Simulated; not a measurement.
# CaPb: two normal modes frozen in, part 2 of 3

A grid of calculations on CaPb (P4/mmm, No. 123; 2 atoms in the cell), to see where the energy is lowest and how it rises around there.

DFT LDA, scalar-relativistic, plane waves, PAW.

### 4 The zero of the map

Contents of input.yaml:

```yaml
crystal:
  lattice:
    - [3.4684021342, 0.0, 0.0]
    - [0.0, 3.4684021342, 0.0]
    - [0.0, 0.0, 4.5272385114]
  atoms:
    - { symbol: Ca, position: [0.0, 0.0, 0.0] }
    - { symbol: Pb, position: [0.5, 0.5, 0.5] }
basis:
  ecutwfc: 420
kpoints:
  mp_grid: { grid: [14, 14, 10] }
hamiltonian:
  xc: lda
scf:
  occupations: { method: gaussian, width: 0.15 }
output:
  forces: true
  stress: true
  eigenvalues: true
  write_density: true
  write_potential: true
  elf: true
  volumetric_format: npy
```

The run is started by

```
$ dft run input.yaml --threads 1 --pin off --max-ram 2048MiB --backend cpu --events-out ev --progress --plain --runs-dir out
```

Log (excerpt; [...] marks lines left out):

```text
Warning: RAYON_NUM_THREADS=1 ignored (pool sized by the plan → 1); use --threads N
[...]
Pseudopotentials: kind: paw
Pseudopotential: Ca, paw, valence charge 10, recommended cutoff 420 eV (normal), Ca.paw
Pseudopotential: Pb, paw, valence charge 14, recommended cutoff 420 eV (normal), Pb.paw
Functional definition: SPW92
[...]
Crystal: 2 atoms, lattice volume = 54.462 Å³
Basis set: ecut = 420 eV, 1035 PW (Γ)
[...]
  atom   2  Pb     0.00000000    -0.00000000     0.00000000
[...]
--- Stress (GPa, compression-positive) ---
        0.339142       0.000000       0.000000
        0.000000       0.339142       0.000000
        0.000000       0.000000      -0.581668
  P = ⅓ Tr σ = 0.0322 GPa (0.322 kbar)
--- Band table (eV; the first three rows and the last of 216) ---
  k-point 0: bands = ["-30.8152", "-12.0709", "-11.9912", "-11.9912", "-6.5855", "-6.3991", "-6.2962", "-6.2962", "-6.2845", "-0.1919", "9.4781", "10.0804", "11.2396", "13.7916", "13.7916", "14.0740"]
[...]
```

It took 12 s on 1 thread of Arm Neoverse V2, shared host; peak memory 0.41 GiB.

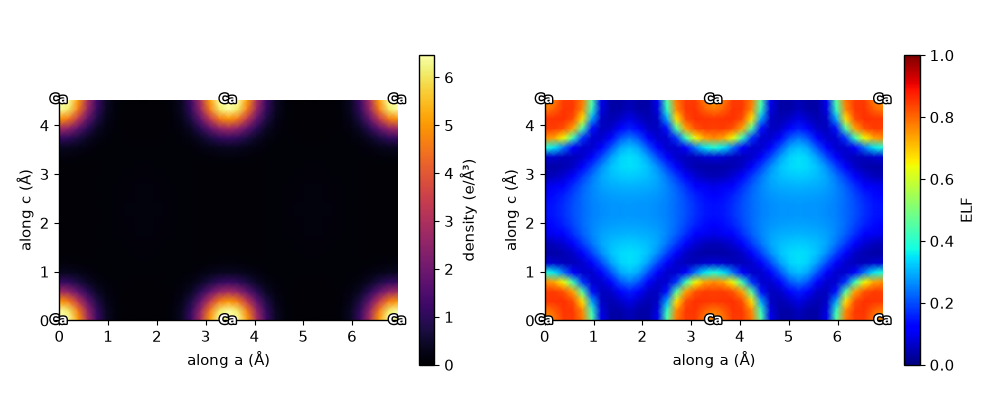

Density (left) and ELF (right) in a lattice plane of the grid's cell (edges 3.47 and 4.53 Å, at 0.000 of the third edge), which holds Ca. Only atoms in the plane are labelled. Both are smooth fields of the valence electrons: close to the nuclei they are not physical.

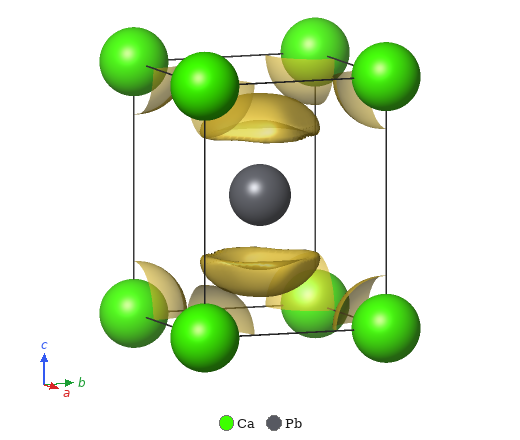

Surface of ELF = 0.48, drawn in one cell.

The highest ELF values outside the cores: 0.54 beside Pb, off the lines to its neighbours, 1.6 Å from Pb.

### 5 Normal modes

Changes to input.yaml since step 4:

```diff
@@ -17,8 +17,8 @@
 output:
-  forces: true
-  stress: true
   eigenvalues: true
-  write_density: true
-  write_potential: true
-  elf: true
-  volumetric_format: npy
+phonons:
+  method: fd
+  supercell: [1, 1, 1]
+  amplitude: 0.02
+  eigenvectors: true
+  dielectric: false
```

The run is started by

```
$ dft run input.yaml --threads 1 --pin off --max-ram 2048MiB --backend cpu --events-out ev --progress --plain --runs-dir out
```

Log (excerpt; [...] marks lines left out):

```text
Warning: RAYON_NUM_THREADS=1 ignored (pool sized by the plan → 1); use --threads N
[...]
[... 4 set-up lines as earlier in the session ...]
[...]
Crystal: 2 atoms, lattice volume = 54.462 Å³
Basis set: ecut = 420 eV, 1035 PW (Γ)
[...]
  ASR residual: 2.046e-4 → 0.000e0 eV/Å²; symmetrization residual: 5.839e-5 eV/Å²
  largest component of a force at the reference: 6.3e-29 eV/Å
  ASR residual per site (eV/Å²): 2.05e-4 7.18e-5
  Γ frequencies (cm⁻¹): 0.00 0.00 0.00 124.92 124.92 172.22
  density of states and harmonic sums: on the 18×18×14 q-mesh, interpolated from the force constants of a 1×1×1 supercell (no non-analytic term)
  largest difference from the sums on the solved wave vectors: F 6.97e-1 eV, S 9.55e-4 and C_V 2.58e-4 eV/K
[...]
```

Run time: 80 s. Hardware: 1 thread of Arm Neoverse V2, shared host; peak memory 0.78 GiB.

Wavenumbers in cm⁻¹, from the file of eigenvectors (i: imaginary; no LO–TO term): 1: 0, 2: 0, 3: 0, 4: 125, 5: 125, 6: 172. Three modes near zero are the rigid translations.

### 6 Plan of the scan

The energy is mapped over two normal modes frozen in (zone-centre modes of the cell shown).

- amplitude of mode 4 (125 cm⁻¹), largest displacement: 9 values from −0.468 to 0.468 Å
- amplitude of mode 5 (125 cm⁻¹), largest displacement: 9 values from −0.468 to 0.468 Å

Nothing else is relaxed (the cell and all other modes fixed). Energies count from the relaxed high-symmetry cell. Points are written as (first, second).

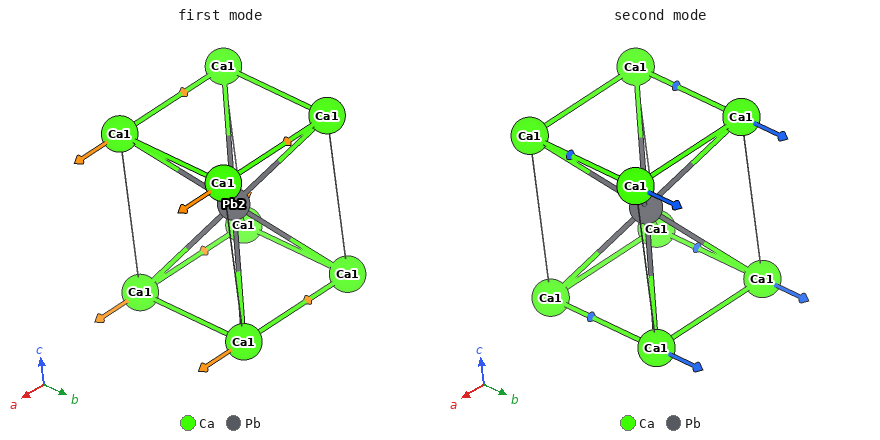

The reference structure; its two panels give the patterns of the first and the second mode as arrows.

Displacement patterns for an amplitude of 1 (Å):

```
atom      x1     y1     z1     x2      y2     z2
 Ca1   1.000  0.000  0.000  0.000   1.000  0.000
 Pb2  -0.193  0.000  0.000  0.000  -0.193  0.000
```

Below, 8 of the grid's runs; all are launched alike.

### 7 The run at (−0.234 Å, 0.000 Å)

Contents of input.yaml:

```yaml
crystal:
  lattice:
    - [3.4684021342, 0.0, 0.0]
    - [0.0, 3.4684021342, 0.0]
    - [0.0, 0.0, 4.5272385114]
  atoms:
    - { symbol: Ca, position: [-0.0674662254, 0.0, 0.0] }
    - { symbol: Pb, position: [0.5130497653, 0.5, 0.5] }
basis:
  ecutwfc: 420
kpoints:
  mp_grid: { grid: [14, 14, 10] }
hamiltonian:
  xc: lda
scf:
  occupations: { method: gaussian, width: 0.15 }
output:
  forces: true
  stress: true
  eigenvalues: true
```

The run is started by

```
$ dft run input.yaml --threads 1 --pin off --max-ram 2048MiB --backend cpu --events-out ev --progress --plain --runs-dir out
```

Log (excerpt; [...] marks lines left out):

```text
Warning: RAYON_NUM_THREADS=1 ignored (pool sized by the plan → 1); use --threads N
[...]
[... 4 set-up lines as earlier in the session ...]
[...]
Crystal: 2 atoms, lattice volume = 54.462 Å³
Basis set: ecut = 420 eV, 1035 PW (Γ)
[...]
  atom   2  Pb    -0.52519890     0.00000000     0.00000000
[...]
--- Stress (GPa, compression-positive) ---
        0.302557       0.000000       0.000000
        0.000000       0.978070       0.000000
        0.000000       0.000000       0.696955
  P = ⅓ Tr σ = 0.6592 GPa (6.592 kbar)
--- Band table (eV; the first three rows and the last of 384) ---
  k-point 0: bands = ["-30.7999", "-12.0650", "-11.9811", "-11.9771", "-6.6095", "-6.4256", "-6.3274", "-6.3175", "-6.3072", "-0.2064", "9.4705", "10.0306", "11.1271", "13.7495", "13.9942", "14.0530"]
[...]
```

Wall time 25 s (1 thread of Arm Neoverse V2, shared host); peak memory 0.59 GiB.

That is 0.074 eV from the zero.

### 8 Point (−0.234 Å, −0.234 Å)

Changes to input.yaml since step 7:

```diff
@@ -6,4 +6,4 @@
   atoms:
-    - { symbol: Ca, position: [-0.0674662254, 0.0, 0.0] }
-    - { symbol: Pb, position: [0.5130497653, 0.5, 0.5] }
+    - { symbol: Ca, position: [-0.0674662254, -0.0674662254, 0.0] }
+    - { symbol: Pb, position: [0.5130497653, 0.5130497653, 0.5] }
 basis:
```

The run is started by

```
$ dft run input.yaml --threads 1 --pin off --max-ram 2048MiB --backend cpu --events-out ev --progress --plain --runs-dir out
```

Log (excerpt; [...] marks lines left out):

```text
[...]
SCF converged after 6 iterations
Free energy (F): -13376.074806 eV
[...]
E sigma→0 (E₀):  -13376.069358 eV
Entropy (-TS):   -0.010897 eV (-5.448 meV/atom)
Fermi energy:    10.079973 eV
[...]
--- Forces (eV/Å), atoms counted from 1 ---
  atom   1  Ca     0.58720568     0.58720568     0.00000000
  atom   2  Pb    -0.58723383    -0.58723383     0.00000000
[...]
--- Stress (GPa, compression-positive) ---
        0.907652       1.135421       0.000000
        1.135421       0.907652       0.000000
        0.000000       0.000000       2.182914
  P = ⅓ Tr σ = 1.3327 GPa (13.327 kbar)
--- Band table (eV; the first three rows and the last of 342) ---
  k-point 0: bands = ["-30.7841", "-12.0612", "-11.9718", "-11.9606", "-6.6361", "-6.4554", "-6.3615", "-6.3403", "-6.3324", "-0.2214", "9.4623", "9.9811", "11.0156", "13.7729", "14.0163", "14.0577"]
[...]
```

It took 22 s on 1 thread of Arm Neoverse V2, shared host; peak memory 0.56 GiB.

Energy on the map's scale: 0.157 eV.

### 9 Point (−0.117 Å, 0.000 Å)

Changes to input.yaml since step 8:

```diff
@@ -6,4 +6,4 @@
   atoms:
-    - { symbol: Ca, position: [-0.0674662254, -0.0674662254, 0.0] }
-    - { symbol: Pb, position: [0.5130497653, 0.5130497653, 0.5] }
+    - { symbol: Ca, position: [-0.0337331127, 0.0, 0.0] }
+    - { symbol: Pb, position: [0.5065248827, 0.5, 0.5] }
 basis:
```

The run is started by

```
$ dft run input.yaml --threads 1 --pin off --max-ram 2048MiB --backend cpu --events-out ev --progress --plain --runs-dir out
```

Log (excerpt; [...] marks lines left out):

```text
[...]
SCF converged after 7 iterations
Free energy (F): -13376.213279 eV
[...]
E sigma→0 (E₀):  -13376.207820 eV
Entropy (-TS):   -0.010919 eV (-5.459 meV/atom)
Fermi energy:    10.098838 eV
[...]
--- Forces (eV/Å), atoms counted from 1 ---
  atom   1  Ca     0.26740230     0.00000000     0.00000000
  atom   2  Pb    -0.26742141     0.00000000     0.00000000
[...]
--- Stress (GPa, compression-positive) ---
        0.328562       0.000000       0.000000
        0.000000       0.502249       0.000000
        0.000000       0.000000      -0.260633
  P = ⅓ Tr σ = 0.1901 GPa (1.901 kbar)
--- Band table (eV; the first three rows and the last of 384) ---
  k-point 0: bands = ["-30.8114", "-12.0695", "-11.9887", "-11.9877", "-6.5916", "-6.4058", "-6.3041", "-6.3016", "-6.2903", "-0.1955", "9.4760", "10.0678", "11.2068", "13.7802", "13.8562", "14.0684"]
[...]
```

Wall time 29 s (1 thread of Arm Neoverse V2, shared host); peak memory 0.59 GiB.

That is 0.019 eV from the zero.

### 10 Point (−0.351 Å, −0.234 Å)

Changes to input.yaml since step 9:

```diff
@@ -6,4 +6,4 @@
   atoms:
-    - { symbol: Ca, position: [-0.0337331127, 0.0, 0.0] }
-    - { symbol: Pb, position: [0.5065248827, 0.5, 0.5] }
+    - { symbol: Ca, position: [-0.101199338, -0.0674662254, 0.0] }
+    - { symbol: Pb, position: [0.519574648, 0.5130497653, 0.5] }
 basis:
```

The run is started by

```
$ dft run input.yaml --threads 1 --pin off --max-ram 2048MiB --backend cpu --events-out ev --progress --plain --runs-dir out
```

Log (excerpt; [...] marks lines left out):

```text
[...]
SCF converged after 6 iterations
Free energy (F): -13375.973834 eV
[...]
E sigma→0 (E₀):  -13375.968389 eV
Entropy (-TS):   -0.010890 eV (-5.445 meV/atom)
Fermi energy:    10.060330 eV
[...]
--- Forces (eV/Å), atoms counted from 1 ---
  atom   1  Ca     0.85483981     0.66345908     0.00000000
  atom   2  Pb    -0.85483685    -0.66344488     0.00000000
[...]
--- Stress (GPa, compression-positive) ---
        0.850787       1.642139       0.000000
        1.642139       1.628781       0.000000
        0.000000       0.000000       3.986845
  P = ⅓ Tr σ = 2.1555 GPa (21.555 kbar)
--- Band table (eV; the first three rows and the last of 600) ---
  k-point 0: bands = ["-30.7643", "-12.0561", "-11.9586", "-11.9414", "-6.6675", "-6.4905", "-6.4002", "-6.3688", "-6.3620", "-0.2396", "9.4557", "9.9222", "10.9244", "13.7634", "13.9880", "14.0472"]
[...]
```

Wall time 39 s (1 thread of Arm Neoverse V2, shared host); peak memory 0.76 GiB.

Energy on the map's scale: 0.258 eV.

### 11 The run at (−0.351 Å, 0.000 Å)

Changes to input.yaml since step 10:

```diff
@@ -6,4 +6,4 @@
   atoms:
-    - { symbol: Ca, position: [-0.101199338, -0.0674662254, 0.0] }
-    - { symbol: Pb, position: [0.519574648, 0.5130497653, 0.5] }
+    - { symbol: Ca, position: [-0.101199338, 0.0, 0.0] }
+    - { symbol: Pb, position: [0.519574648, 0.5, 0.5] }
 basis:
@@ -20 +20,5 @@
   eigenvalues: true
+  write_density: true
+  write_potential: true
+  elf: true
+  volumetric_format: npy
```

The run is started by

```
$ dft run input.yaml --threads 1 --pin off --max-ram 2048MiB --backend cpu --events-out ev --progress --plain --runs-dir out
```

Log (excerpt; [...] marks lines left out):

```text
[...]
SCF converged after 6 iterations
Free energy (F): -13376.067541 eV
[...]
E sigma→0 (E₀):  -13376.062053 eV
Entropy (-TS):   -0.010975 eV (-5.487 meV/atom)
Fermi energy:    10.076061 eV
[...]
--- Forces (eV/Å), atoms counted from 1 ---
  atom   1  Ca     0.76306634     0.00000000     0.00000000
  atom   2  Pb    -0.76310297     0.00000000     0.00000000
[...]
--- Stress (GPa, compression-positive) ---
        0.280020       0.000000       0.000000
        0.000000       1.730037       0.000000
        0.000000       0.000000       2.264427
  P = ⅓ Tr σ = 1.4248 GPa (14.248 kbar)
--- Band table (eV; the first three rows and the last of 384) ---
  k-point 0: bands = ["-30.7803", "-12.0565", "-11.9674", "-11.9588", "-6.6389", "-6.4578", "-6.3654", "-6.3431", "-6.3347", "-0.2244", "9.4645", "9.9724", "11.0378", "13.7082", "14.0319", "14.0425"]
[...]
```

Wall time 37 s (1 thread of Arm Neoverse V2, shared host); peak memory 0.58 GiB.

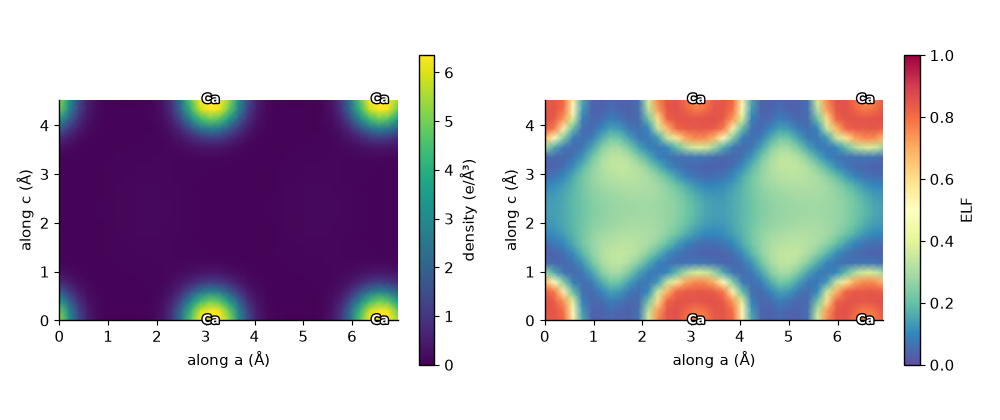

Density (left) and ELF (right) in a lattice plane of the grid's cell (edges 3.47 and 4.53 Å, at 0.000 of the third edge), which holds Ca. Only atoms in the plane are labelled. Both are smooth fields of the valence electrons: close to the nuclei they are not physical.

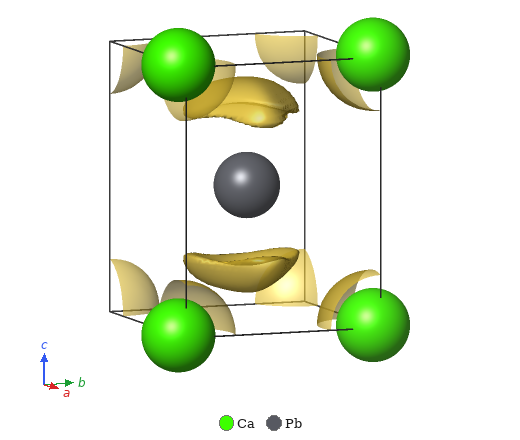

Surface of ELF = 0.50, drawn in one cell.

Maxima of ELF outside the ion cores: 0.56 beside Pb, off the lines to its neighbours, 1.5 Å from Pb.

Energy on the map's scale: 0.164 eV.

### 12 Point (−0.351 Å, −0.117 Å)

Contents of input.yaml:

```yaml
crystal:
  lattice:
    - [3.4684021342, 0.0, 0.0]
    - [0.0, 3.4684021342, 0.0]
    - [0.0, 0.0, 4.5272385114]
  atoms:
    - { symbol: Ca, position: [-0.101199338, -0.0337331127, 0.0] }
    - { symbol: Pb, position: [0.519574648, 0.5065248827, 0.5] }
basis:
  ecutwfc: 420
kpoints:
  mp_grid: { grid: [14, 14, 10] }
hamiltonian:
  xc: lda
scf:
  occupations: { method: gaussian, width: 0.15 }
output:
  forces: true
  stress: true
  eigenvalues: true
```

The run is started by

```
$ dft run input.yaml --threads 1 --pin off --max-ram 2048MiB --backend cpu --events-out ev --progress --plain --runs-dir out
```

Log (excerpt; [...] marks lines left out):

```text
[...]
SCF converged after 6 iterations
Free energy (F): -13376.043915 eV
[...]
E sigma→0 (E₀):  -13376.038435 eV
Entropy (-TS):   -0.010961 eV (-5.481 meV/atom)
Fermi energy:    10.072495 eV
[...]
--- Forces (eV/Å), atoms counted from 1 ---
  atom   1  Ca     0.78620351     0.33746200     0.00000000
  atom   2  Pb    -0.78622978    -0.33745921     0.00000000
[...]
--- Stress (GPa, compression-positive) ---
        0.425515       0.837279       0.000000
        0.837279       1.701849       0.000000
        0.000000       0.000000       2.699161
  P = ⅓ Tr σ = 1.6088 GPa (16.088 kbar)
--- Band table (eV; the first three rows and the last of 600) ---
  k-point 0: bands = ["-30.7763", "-12.0565", "-11.9655", "-11.9542", "-6.6462", "-6.4661", "-6.3745", "-6.3494", "-6.3416", "-0.2282", "9.4621", "9.9598", "11.0052", "13.7315", "14.0160", "14.0480"]
[...]
```

Wall time 39 s (1 thread of Arm Neoverse V2, shared host); peak memory 0.76 GiB.

On the map this point reads 0.188 eV.

### 13 Point (−0.351 Å, −0.351 Å)

Changes to input.yaml since step 12:

```diff
@@ -6,4 +6,4 @@
   atoms:
-    - { symbol: Ca, position: [-0.101199338, -0.0337331127, 0.0] }
-    - { symbol: Pb, position: [0.519574648, 0.5065248827, 0.5] }
+    - { symbol: Ca, position: [-0.101199338, -0.101199338, 0.0] }
+    - { symbol: Pb, position: [0.519574648, 0.519574648, 0.5] }
 basis:
```

The run is started by

```
$ dft run input.yaml --threads 1 --pin off --max-ram 2048MiB --backend cpu --events-out ev --progress --plain --runs-dir out
```

Log (excerpt; [...] marks lines left out):

```text
Warning: RAYON_NUM_THREADS=1 ignored (pool sized by the plan → 1); use --threads N
[...]
[... 4 set-up lines as earlier in the session ...]
[...]
Crystal: 2 atoms, lattice volume = 54.462 Å³
Basis set: ecut = 420 eV, 1035 PW (Γ)
[...]
  atom   2  Pb    -0.96742837    -0.96742837     0.00000000
[...]
--- Stress (GPa, compression-positive) ---
        1.541326       2.383901       0.000000
        2.383901       1.541326       0.000000
        0.000000       0.000000       6.063192
  P = ⅓ Tr σ = 3.0486 GPa (30.486 kbar)
--- Band table (eV; the first three rows and the last of 342) ---
  k-point 0: bands = ["-30.7453", "-12.0557", "-11.9467", "-11.9221", "-6.7002", "-6.5284", "-6.4388", "-6.4002", "-6.3932", "-0.2576", "9.4487", "9.8614", "10.8296", "13.7746", "13.9546", "14.0373"]
[...]
```

Run time: 23 s. Hardware: 1 thread of Arm Neoverse V2, shared host; peak memory 0.56 GiB.

That is 0.372 eV from the zero.

(Part 2 of 3 ends here.)
